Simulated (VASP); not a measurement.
# Match the bands to the compounds

ZnS, CdS and HgS in one structure type (F4̄3m), each calculated in VASP with the TB-mBJ functional. They differ in one element alone, Zn, Cd and Hg, which stand in one column of the periodic table. Each panel has its zero at its own valence-band top.

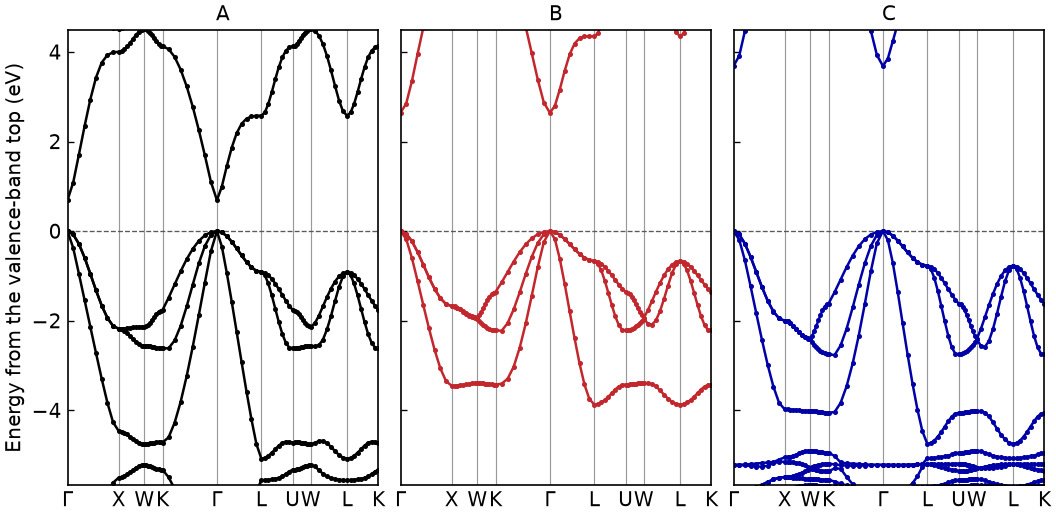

**Which panel shows which compound? The gap falls down the column in these runs.**

A is HgS, B is CdS and C is ZnS.

| compound | a (Å) | gap on the path (eV) | kind | valence top | conduction bottom |
| --- | --- | --- | --- | --- | --- |
| ZnS | 5.41 | 3.68 | direct | Γ | Γ |
| CdS | 5.83 | 2.64 | direct | Γ | Γ |
| HgS | 5.85 | 0.69 | direct | Γ | Γ |

All three gaps are direct on this path. Spin–orbit coupling is left out, which matters most for the heaviest of them.

Wall times of the underlying runs (VASP, SCF and bands, TB-mBJ, 2 atoms, cutoff 350 eV), on shared hosts:

| formula | k-mesh | hardware | wall time |
| --- | --- | --- | --- |
| ZnS | 8×8×8 | 4 MPI ranks of Intel Xeon 6975P-C (Granite Rapids) | 15 s |
| CdS | 6×6×6 | 4 MPI ranks of AMD EPYC 9R45 (Zen 5) | 33 s |
| HgS | 6×6×6 | 4 MPI ranks of AMD EPYC 7R43 (Zen 3) | 41 s |
